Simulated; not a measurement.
# TaN: S on a N site, part 2 of 3

What does S on a N site do to the electrons of TaN (P-62m host)? The defect is relaxed in a supercell and its densities are compared with the perfect crystal's.

DFT PBE, scalar-relativistic, plane waves, PAW. Earlier steps stand in the parts before.

## (4) The neutral defect

The input, input.yaml:

```yaml
crystal:
  lattice:
    - [7.794, 4.499868, 0.0]
    - [-7.794, 4.499868, 0.0]
    - [0.0, 0.0, 8.733]
  atoms:
    - { symbol: Ta, position: [0.3349890263, 0.335028174, 0.166462402] }
    - { symbol: Ta, position: [0.3338170877, 0.3342880757, 0.4998347922] }
    - { symbol: Ta, position: [0.3349924461, 0.3350302739, 0.8332139725] }
    - { symbol: Ta, position: [0.666412015, -0.000439787, 0.1676155108] }
    - { symbol: Ta, position: [0.6684133973, -0.0006011988, 0.4998332367] }
    - { symbol: Ta, position: [0.6664113719, -0.0004385449, 0.8320609614] }
    - { symbol: Ta, position: [-0.008845539, 0.6517193399, 0.1737584583], spin: 0.2 }
    - { symbol: Ta, position: [0.0001022135, 0.667373116, 0.4998366046] }
    - { symbol: Ta, position: [-0.0088499178, 0.6517058522, 0.8259132648], spin: 0.2 }
    - { symbol: Ta, position: [0.3480838359, 1.0086532311, 0.1737634316], spin: 0.2 }
    - { symbol: Ta, position: [0.3324197943, 0.9997018214, 0.4998362757] }
    - { symbol: Ta, position: [0.3480948552, 1.0086586103, 0.8259055165], spin: 0.2 }
    - { symbol: Ta, position: [0.6647720023, 0.6647960411, 0.1664603992] }
    - { symbol: Ta, position: [0.6655144387, 0.6659689546, 0.4998368707] }
    - { symbol: Ta, position: [0.6647675682, 0.6647925934, 0.833214606] }
    - { symbol: Ta, position: [0.0002166424, 0.333366665, 0.1676108077] }
    - { symbol: Ta, position: [0.0003838859, 0.3313748555, 0.4998340564] }
    - { symbol: Ta, position: [0.0002163764, 0.3333693953, 0.8320636164] }
    - { symbol: Ta, position: [-0.0194196601, 0.0192003591, -0.0001496373], spin: 0.2 }
    - { symbol: Ta, position: [7.64872e-05, -0.0002861617, 0.3334410264] }
    - { symbol: Ta, position: [7.80236e-05, -0.0002921945, 0.6662502521] }
    - { symbol: Ta, position: [0.3322325033, 0.6675632246, -0.0001689945] }
    - { symbol: Ta, position: [0.333243789, 0.6665430133, 0.333605148] }
    - { symbol: Ta, position: [0.333245693, 0.6665494777, 0.6660589197] }
    - { symbol: Ta, position: [0.6676677234, 0.3321247778, -0.0001663565] }
    - { symbol: Ta, position: [0.6675087243, 0.3322832023, 0.3348605089] }
    - { symbol: Ta, position: [0.6675059576, 0.3322836818, 0.6648112656] }
    - { symbol: S, position: [0.1229005239, 0.8769101747, -0.0001828592], spin: 0.2 }
    - { symbol: "N", position: [0.1314846741, 0.8683078448, 0.3327968662] }
    - { symbol: "N", position: [0.1314897132, 0.8683095695, 0.6668806658] }
    - { symbol: "N", position: [0.4633268407, 0.5364663915, -0.000162085] }
    - { symbol: "N", position: [0.464030941, 0.5357697652, 0.3327546905] }
    - { symbol: "N", position: [0.4640269992, 0.5357689662, 0.6669167628] }
    - { symbol: "N", position: [0.7993642681, 0.2004115278, -0.0001603442] }
    - { symbol: "N", position: [0.7987533469, 0.2010303277, 0.333956534] }
    - { symbol: "N", position: [0.7987531099, 0.2010284472, 0.6657179714] }
    - { symbol: "N", position: [0.4084854709, 0.2057898243, -0.0001604383] }
    - { symbol: "N", position: [0.4059950336, 0.2046834762, 0.3355585793] }
    - { symbol: "N", position: [0.4059935034, 0.2046836009, 0.6641160945] }
    - { symbol: "N", position: [0.7261102319, 0.8642613497, -0.0001623576] }
    - { symbol: "N", position: [0.7379541246, 0.867389019, 0.3331666143] }
    - { symbol: "N", position: [0.737951382, 0.867386825, 0.6665092103] }
    - { symbol: "N", position: [0.068694331, 0.5336201392, -0.0001639097] }
    - { symbol: "N", position: [0.0711187557, 0.5328709462, 0.3371417368] }
    - { symbol: "N", position: [0.0711199159, 0.5328703705, 0.6625231825] }
    - { symbol: "N", position: [0.1355240398, 0.273678133, -0.0001632183] }
    - { symbol: "N", position: [0.1323970735, 0.2618388871, 0.3331677018] }
    - { symbol: "N", position: [0.1323961156, 0.2618344523, 0.6665092247] }
    - { symbol: "N", position: [0.4661633799, 0.9311006628, -0.0001637998] }
    - { symbol: "N", position: [0.4669104842, 0.9286697253, 0.3371473702] }
    - { symbol: "N", position: [0.4669182388, 0.9286773434, 0.6625184219] }
    - { symbol: "N", position: [0.7940128305, 0.5913111815, -0.0001619886] }
    - { symbol: "N", position: [0.79511761, 0.5937954571, 0.3355556359] }
    - { symbol: "N", position: [0.795119056, 0.5937969599, 0.6641198872] }
magnetization:
  spin_polarized: true
basis:
  ecutwfc: 420
  fft_grid_basis: typed
kpoints:
  mp_grid: { grid: [3, 3, 2] }
hamiltonian:
  xc: pbe
  pseudopotentials: { kind: paw }
scf:
  occupations: { method: gaussian, width: 0.05 }
output:
  forces: true
  stress: false
  eigenvalues: true
  bader: true
  write_density: true
  volumetric_format: npy
  populations: true
```

Started as:

```bash
dft run input.yaml --threads 8 --pin off --max-ram 16384MiB --backend cpu --events-out ev --progress --plain --runs-dir out
```

The log of the run:

```text
Warning: RAYON_NUM_THREADS=8 ignored (pool sized by the plan → 8); use --threads N
Engine: dft, aarch64-unknown-linux-gnu
Pseudopotentials: kind: paw
Pseudopotential: Ta, paw, valence charge 13, recommended cutoff 420 eV (normal), Ta.paw
Pseudopotential: S, paw, valence charge 6, recommended cutoff 420 eV (normal), S.paw
Pseudopotential: N, paw, valence charge 5, recommended cutoff 420 eV (normal), N.paw
Functional definition: PBE
  parameter kappa = 0.804
  parameter beta = 0.06672455060314922
  exchange = pbe_x(kappa = kappa, mu = beta*pi^2/3)
  correlation = pbe_c(beta = beta)
Crystal: 54 atoms, lattice volume = 612.567 Å³
Basis set: ecut = 420 eV, 11897 PW (Γ), exchange–correlation on 128×128×120 points (8 copies of the dense FFT grid, shifted against one another)
Bands: 299, of which v1, the nominal top of the filled ones, is band 244 counted from 1 (243 counted from 0)
Symmetry: 1 space group operations
Space group: P1 (ITA 1), of the structure as read, at distance tolerance 8.5e-5 Å
Magnetic group: BNS 1.1 (UNI 1), of the structure as read, at distance tolerance 8.5e-5 Å
k-points: 10 of 18 (time reversal used)
Non-local potential: Ta, projectors of the file, l = 0: 3, l = 1: 2, l = 2: 2, l = 3: 1
Non-local potential: S, projectors of the file, l = 0: 2, l = 1: 2, l = 2: 2
Non-local potential: N, projectors of the file, l = 0: 2, l = 1: 2, l = 2: 1
PAW form: soft (Blöchl's): semilocal exchange-correlation on the pseudo side does not see the compensation charge
PAW one-centre angular grid: Ta, 590 points (default); XC on 64 Gauss nodes
PAW one-centre angular grid: S, 110 points (default); XC on 64 Gauss nodes
PAW one-centre angular grid: N, 110 points (default); XC on 64 Gauss nodes
Initial density: superposition of atomic densities (chi_scale 0.1, normalization cell, long waves kept (reshape's long-wave potential 0.15 eV rms))
Starting moments: Σ|m| = 1.2 μB on 6 of 54 sites
Initial wavefunctions: pseudopotential atomic-orbital guess
Functional: x = pbe(κ = 0.804, μ = 0.2195149727645171), c = pbe(β = 0.06672455060314922)
SCF iter   1: F=—  HF=-279119.800254 eV  |F-HF|=—  |Δ(HF+E_count)|=         —  Δρ=3.56e-2 (↑3.56e-2 ↓3.55e-2)  dr2=3.86e1  dr2_m=3.39e-2  M=0.014 μB ∫|m|=0.205 μB  β_m=0.30  ethr=3.10e-3  ⟨swp⟩=5.6  Hψ=22516  notcnv=0  defer=141
Mixer restart at iter 1: flushing history
preconditioner: auto → Kerker (q_TF=auto, 2.626 Å⁻¹)  [metal: Δε(μ)=0.009 eV  Ē_g=9.969 eV  σ=0.050 eV  W_gap=0.10  n_scr=198 (ndim 8)  ℏωp=24.7 eV  f_vac=0.000  D(μ)=2.79/eV (n_scr^D=8)]
spin=Collinear: Kerker preconditioning applied to the charge; magnetization (m = ρ↑ − ρ↓) channel mixes plain (no charge-response kernel on spin).
SCF iter   2: F=—  HF=-279115.774906 eV  |F-HF|=—  |Δ(HF+E_count)|=    4.03e0  Δρ=2.26e-2 (↑2.25e-2 ↓2.26e-2)  dr2=1.44e1  dr2_m=1.74e-2  M=0.011 μB ∫|m|=0.162 μB  β_m=0.51  ethr=3.10e-3  ⟨swp⟩=2.0  Hψ=9010  notcnv=0  defer=967
[... 9 lines left out ...]
SCF iter  12: F=—  HF=-279115.633810 eV  |F-HF|=—  |Δ(HF+E_count)|=   4.14e-8  Δρ=1.38e-6 (↑1.38e-6 ↓1.37e-6)  dr2=1.17e-7  dr2_m=6.58e-13  M=0.000 μB ∫|m|=0.000 μB  β_m=0.97  ethr=1.02e-10  ⟨swp⟩=2.0  Hψ=8668  notcnv=0  defer=984
SCF iter  13: F=—  HF=-279115.633810 eV  |F-HF|=—  |Δ(HF+E_count)|=   1.28e-9  Δρ=4.63e-7 (↑4.63e-7 ↓4.62e-7)  dr2=1.12e-8  dr2_m=8.57e-14  M=-0.000 μB ∫|m|=0.000 μB  β_m=0.98  ethr=2.41e-11  ⟨swp⟩=2.0  Hψ=8652  notcnv=0  defer=984
SCF iter  14: F=-279115.633810 eV  HF=-279115.633810 eV  |F-HF|=1.57e-9  |Δ(HF+E_count)|=  2.91e-10  Δρ=2.48e-7 (↑2.48e-7 ↓2.48e-7)  dr2=2.17e-9  dr2_m=1.87e-15  M=0.000 μB ∫|m|=0.000 μB  ethr=2.31e-12  ⟨swp⟩=10.1  Hψ=25656  notcnv=0
SCF 1 converged in 14 iterations: F = -279115.633810 eV  dr2 = 2.17e-9
WARN: the starting moments were not kept: the SCF closed with an absolute magnetisation of 2.3e-7 μB, where they sum to 1.2 μB in size (6 sites). That is at most 0.1 of that sum. Measured as dr2_m measures the in/out step, that magnetisation stands 5.8e-16 eV from none, at or under the dr2_threshold of 1.0e-7 eV: it is no larger than a step whose dr2_m would equal this threshold. The system may hold no moment; this SCF shows only that its start led to no more than that. To try another start: raise the starting moments (crystal.atoms[].spin, magnetization.per_species, magnetization.initial_magnetization, or on a non-collinear deck that types none of these the spinor_matrix: blocks that start its atoms; where the total moment is fixed, keep their sum and leave initial_magnetization as it is; typed ones take the place of any that the run laid by itself, positive ones on a crystal's lanthanoids without a Hubbard term where scf.initial_density.shell_occupations: [] is typed) or, if the notice of its spin-set hold's release reads "site moments contracting" or "site moments show no strong build", lengthen the hold (scf.mixing.spin_hold: { on: { confirm: 4 } }). Each may lead to a state that holds a moment. A second SCF, from the converged charge density, with the starting moments and any scf.initial_density.shell_occupations laid on it anew, would have followed, and was not run: the deck does not ask for one (magnetization.retry_lost_moments is false, the default). To let it run, set magnetization.retry_lost_moments: true and run the deck again, where that key's refused combinations let it; where memory then withholds it, that run's warning says so.
SCF converged after 14 iterations
Magnetization: 0.0000 μB (243.5000 up, 243.5000 down)
Absolute magnetization: 0.0000 μB (∫|ρ↑−ρ↓|, with the PAW one-centre terms)
Spin contamination: 0.0000 ħ² per cell (⟨S²⟩ above its minimum at these occupations)
Per-site moments (μB) at R_I (Å): [(3.0063959363612643e-11, 0.8869675503331202), (-5.903858430537219e-10, 0.884549212887091), (-7.89535689814231e-11, 0.8869701085934419), (-7.502182396125977e-11, 0.8820527550541123), (-3.050144845594637e-10, 0.8806482899080502), (-2.3654054885813854e-10, 0.8820543088425402), (4.753513929299461e-9, 0.8712656282384933), (-1.9328059264194444e-9, 0.8902748465218302), (4.714074646177997e-9, 0.8712505854388743), (4.268106795526796e-9, 0.8712513242534691), (-2.0049916817484313e-9, 0.8902803774452597), (4.580244824302892e-9, 0.8712316011778706), (1.8824472020794594e-10, 0.8869643363464721), (-1.0241244855816492e-10, 0.8845481353461486), (2.3852595403254163e-10, 0.8869707568829065), (-6.152620782798078e-10, 0.8820460218067949), (-2.4649306471909086e-10, 0.8806518185367372), (-2.0779832837365068e-10, 0.8820500162477939), (-4.66610776371984e-9, 0.8245669934671879), (5.094566343938015e-9, 0.8427435854895932), (5.53263031451029e-9, 0.8427571130332551), (-1.5611445925020967e-9, 0.8429511683169735), (1.2483858286533379e-9, 0.8409288064737441), (1.7249526045060427e-9, 0.8409334610176028), (-2.3317390178103187e-9, 0.833365097706294), (1.4318829014006762e-9, 0.8408533442854044), (1.130367251354119e-9, 0.84085444575121), (-2.6005761008612742e-9, 0.9150294591859393), (-3.751637482639969e-9, 0.844957346738181), (-3.833210387993772e-9, 0.8449435333135454), (6.404799953303375e-10, 0.8429511683169735), (-2.3116922233393962e-9, 0.8409288064737441), (-1.9402007329994666e-9, 0.8409334610176028), (7.90020382843759e-10, 0.8468690760500107), (-1.8340941806687975e-9, 0.8439422987760794), (-1.763563886886917e-9, 0.8439580571775901), (-6.670467345281605e-10, 0.833365097706294), (-2.1562416075606038e-9, 0.8408585022399029), (-1.6314426100957786e-9, 0.84085444575121), (2.854236212894854e-9, 0.8245669934671879), (-3.845770762750977e-9, 0.8427435854895932), (-4.1067578518899734e-9, 0.8427571556505008), (1.851928350977752e-10, 0.847320250670706), (-1.7501532434677495e-9, 0.8428905027609376), (-1.76751616294999e-9, 0.8428931321837602), (3.1669710095818416e-9, 0.8245918443230119), (-3.775133939424423e-9, 0.8427521019893754), (-3.705589900114615e-9, 0.8427571130332551), (8.975067308758489e-11, 0.847317473044678), (-1.2400412371005013e-9, 0.8428959411201613), (-1.6272718854901677e-9, 0.8428997803179996), (-1.1348003790702472e-9, 0.8333780079420949), (-1.7118533603899717e-9, 0.8408533442854044), (-1.901841580573307e-9, 0.8408564029789075)]
Free energy (F): -279115.633810 eV
Harris-Foulkes:  -279115.633810 eV  (|F-HF|=1.57e-9)
Internal energy: -279115.629969 eV  (E = F + TS)
E sigma→0 (E₀):  -279115.631890 eV
Entropy (-TS):   -0.003841 eV (-0.071 meV/atom)
Fermi energy:    20.040890 eV
--- Per-component energies (eV) ---
  E_band       = -1860.889459
  E_kinetic    = 13501.606656
  E_local      = -18229.101043  (includes V_loc(G=0)·N_el)
  E_nonlocal   = 1611.952411
  E_hartree    = 6237.296547
  E_xc         = -7601.357210
  E_vxc        = -7642.361804  (∫ρ·V_xc dr)
  E_paw        = -230635.988298  (= ΣΔE_a)
  E_vpaw       = -3577.586563  (= ΣTr[D̂ρ^β])
  E_aug_tail   = 0.007525  (compensation charges beyond the density's cutoff)
  E_ewald      = -44000.046558
  E_smearing   = -0.003841  (= −TS)
  E_closure    = 0.000000  (closes the sum)
  Σ components = -279115.633810   (vs F -279115.633810, Δ=0.00e0)
--- Forces (eV/Å), atoms counted from 1 ---
  atom   1  Ta     0.00033588     0.00025222     0.00108711
  atom   2  Ta    -0.00277017     0.00246617     0.00082564
  atom   3  Ta     0.00004740    -0.00033171    -0.00168245
  atom   4  Ta    -0.00201527    -0.00082118     0.00062595
  atom   5  Ta     0.00008596    -0.00112672     0.00087688
  atom   6  Ta    -0.00109019    -0.00037906    -0.00140857
  atom   7  Ta     0.00761702    -0.00130038     0.00463838
  atom   8  Ta     0.00027672     0.00274064     0.00000670
  atom   9  Ta     0.00716226    -0.00133365    -0.00567200
  atom  10  Ta     0.00704915     0.00007907     0.00392820
  atom  11  Ta     0.00070396    -0.00313756    -0.00013778
  atom  12  Ta     0.00716063     0.00050381    -0.00418034
  atom  13  Ta    -0.00086240    -0.00030988     0.00159814
  atom  14  Ta    -0.00382270    -0.00259924     0.00029716
  atom  15  Ta    -0.00076304     0.00029430    -0.00184996
  atom  16  Ta    -0.00216722     0.00158056     0.00161756
  atom  17  Ta     0.00045679     0.00098778     0.00085383
  atom  18  Ta    -0.00087087     0.00094832    -0.00214315
  atom  19  Ta    -0.00001326     0.00100913    -0.00130995
  atom  20  Ta    -0.00018675     0.00011852    -0.00769854
  atom  21  Ta    -0.00157969     0.00025954     0.00620930
  atom  22  Ta     0.00187588    -0.00026088     0.00054795
  atom  23  Ta    -0.00155980     0.00039508     0.00256365
  atom  24  Ta    -0.00095917    -0.00007558    -0.00190370
  atom  25  Ta     0.00290099     0.00017283     0.00060432
  atom  26  Ta    -0.00130441     0.00007247     0.00151018
  atom  27  Ta    -0.00047645     0.00037030    -0.00132278
  atom  28  S     -0.00670601    -0.00046963     0.00245676
  atom  29  N     -0.00252191     0.00021536    -0.00194325
  atom  30  N     -0.00222035    -0.00035052     0.00151864
  atom  31  N      0.00497606     0.00006030    -0.00000080
  atom  32  N     -0.00165357    -0.00039592    -0.00150980
  atom  33  N     -0.00155569    -0.00011940     0.00156976
  atom  34  N      0.00393134     0.00032907    -0.00032682
  atom  35  N      0.00130393    -0.00001036    -0.00112321
  atom  36  N      0.00082674     0.00023584     0.00059903
  atom  37  N     -0.00124218    -0.00224282    -0.00034281
  atom  38  N      0.00144214     0.00062288    -0.00130552
  atom  39  N      0.00125869     0.00095083     0.00056136
  atom  40  N     -0.00637955    -0.00271827     0.00016767
  atom  41  N     -0.00127279     0.00045220     0.00229788
  atom  42  N     -0.00103907     0.00100347    -0.00202609
  atom  43  N     -0.00324365    -0.00164064     0.00033926
  atom  44  N      0.00141675     0.00131897    -0.00182707
  atom  45  N      0.00164501     0.00127380     0.00230006
  atom  46  N     -0.00596181     0.00185618     0.00022047
  atom  47  N     -0.00110264    -0.00072770     0.00203010
  atom  48  N     -0.00120758    -0.00069907    -0.00196113
  atom  49  N     -0.00229157     0.00200802     0.00021562
  atom  50  N      0.00215408    -0.00082290    -0.00200217
  atom  51  N      0.00231384    -0.00145337     0.00234718
  atom  52  N     -0.00082076     0.00199754    -0.00017138
  atom  53  N      0.00145625    -0.00037755    -0.00108667
  atom  54  N      0.00127431    -0.00087493     0.00052127
  max |Σ_I F_I| component: 1.13e-5 eV/Å
--- Band table (eV; the first three rows and the last of 20) ---
[... 4 lines left out ...]
--- Löwdin populations: 54 sites ---
  site symbol       q [e]    m [muB]
     0     Ta     12.1424    -0.0000
     1     Ta     12.1409    -0.0000
     2     Ta     12.1423    -0.0000
     3     Ta     12.1551    -0.0000
     4     Ta     12.1353    -0.0000
     5     Ta     12.1551    -0.0000
     6     Ta     12.2721     0.0000
     7     Ta     12.1504    -0.0000
     8     Ta     12.2722     0.0000
     9     Ta     12.2721     0.0000
    10     Ta     12.1504    -0.0000
    11     Ta     12.2722     0.0000
    12     Ta     12.1424     0.0000
    13     Ta     12.1409    -0.0000
    14     Ta     12.1423     0.0000
    15     Ta     12.1551    -0.0000
    16     Ta     12.1353    -0.0000
    17     Ta     12.1551    -0.0000
    18     Ta     12.5905    -0.0000
    19     Ta     12.3776     0.0000
    20     Ta     12.3775     0.0000
    21     Ta     12.3885    -0.0000
    22     Ta     12.3953     0.0000
    23     Ta     12.3953     0.0000
    24     Ta     12.3773    -0.0000
    25     Ta     12.3992     0.0000
    26     Ta     12.3992     0.0000
    27      S      5.8140    -0.0000
    28      N      5.6955    -0.0000
    29      N      5.6955    -0.0000
    30      N      5.6782     0.0000
    31      N      5.6789    -0.0000
    32      N      5.6789    -0.0000
    33      N      5.6885     0.0000
    34      N      5.6839    -0.0000
    35      N      5.6839    -0.0000
    36      N      5.6868    -0.0000
    37      N      5.6759    -0.0000
    38      N      5.6759    -0.0000
    39      N      5.6762     0.0000
    40      N      5.6849    -0.0000
    41      N      5.6849    -0.0000
    42      N      5.6836    -0.0000
    43      N      5.6719    -0.0000
    44      N      5.6719    -0.0000
    45      N      5.6762     0.0000
    46      N      5.6849    -0.0000
    47      N      5.6849    -0.0000
    48      N      5.6836    -0.0000
    49      N      5.6719    -0.0000
    50      N      5.6719    -0.0000
    51      N      5.6868    -0.0000
    52      N      5.6759    -0.0000
    53      N      5.6759    -0.0000
  spilling = 0.005434 (of n_electrons = 487.000000)
--- Bader charges: 54 sites ---
  site symbol  charge [e]  shift [e]    m [muB]
     0     Ta      1.8614     0.0001     0.0000
     1     Ta      1.8735     0.0004     0.0000
     2     Ta      1.8615     0.0001     0.0000
     3     Ta      1.8595     0.0002     0.0000
     4     Ta      1.8945     0.0005     0.0000
     5     Ta      1.8596     0.0002     0.0000
     6     Ta      1.7789     0.0004     0.0000
     7     Ta      1.8521     0.0001     0.0000
     8     Ta      1.7789     0.0004     0.0000
     9     Ta      1.7789     0.0004     0.0000
    10     Ta      1.8521     0.0001     0.0000
    11     Ta      1.7789     0.0004     0.0000
    12     Ta      1.8614     0.0001     0.0000
    13     Ta      1.8735     0.0004     0.0000
    14     Ta      1.8614     0.0001     0.0000
    15     Ta      1.8596     0.0002     0.0000
    16     Ta      1.8944     0.0005     0.0000
    17     Ta      1.8596     0.0002     0.0000
    18     Ta      1.1159     0.0027     0.0000
    19     Ta      1.3059     0.0025     0.0000
    20     Ta      1.3060     0.0025     0.0000
    21     Ta      1.2693     0.0023     0.0000
    22     Ta      1.2414     0.0026     0.0000
    23     Ta      1.2414     0.0026     0.0000
    24     Ta      1.3412     0.0030     0.0000
    25     Ta      1.2521     0.0026     0.0000
    26     Ta      1.2521     0.0026     0.0000
    27      S     -1.2960     0.0027     0.0000
    28      N     -1.6531     0.0005     0.0000
    29      N     -1.6531     0.0005     0.0000
    30      N     -1.6548     0.0010     0.0000
    31      N     -1.6639     0.0011     0.0000
    32      N     -1.6639     0.0011     0.0000
    33      N     -1.6725     0.0007     0.0000
    34      N     -1.6657     0.0010     0.0000
    35      N     -1.6656     0.0010     0.0000
    36      N     -1.6532     0.0009     0.0000
    37      N     -1.6701     0.0013     0.0000
    38      N     -1.6701     0.0013     0.0000
    39      N     -1.6746     0.0017     0.0000
    40      N     -1.6660     0.0009     0.0000
    41      N     -1.6660     0.0009     0.0000
    42      N     -1.6573     0.0008     0.0000
    43      N     -1.6654     0.0013     0.0000
    44      N     -1.6654     0.0013     0.0000
    45      N     -1.6747     0.0017     0.0000
    46      N     -1.6660     0.0009     0.0000
    47      N     -1.6659     0.0009     0.0000
    48      N     -1.6573     0.0008     0.0000
    49      N     -1.6654     0.0013     0.0000
    50      N     -1.6654     0.0013     0.0000
    51      N     -1.6533     0.0009     0.0000
    52      N     -1.6701     0.0013     0.0000
    53      N     -1.6701     0.0013     0.0000
  estimated error of the sums over rays = 9.5e-4 e
```

Run time: 5.3 min. Hardware: 8 threads of Arm Neoverse V1, shared host; peak memory 7.7 GiB.

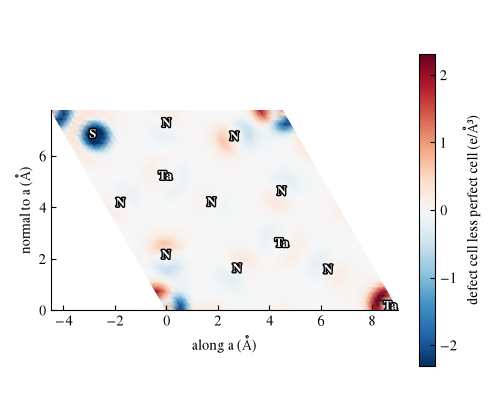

Density of the defect cell less that of the perfect one in a lattice plane of the grid's cell (edges 9.00 and 9.00 Å, at 1.000 of the third edge), which holds Ta and S and N; moved atoms show as pairs of gain and loss.

(Continued in part 3 of 3.)
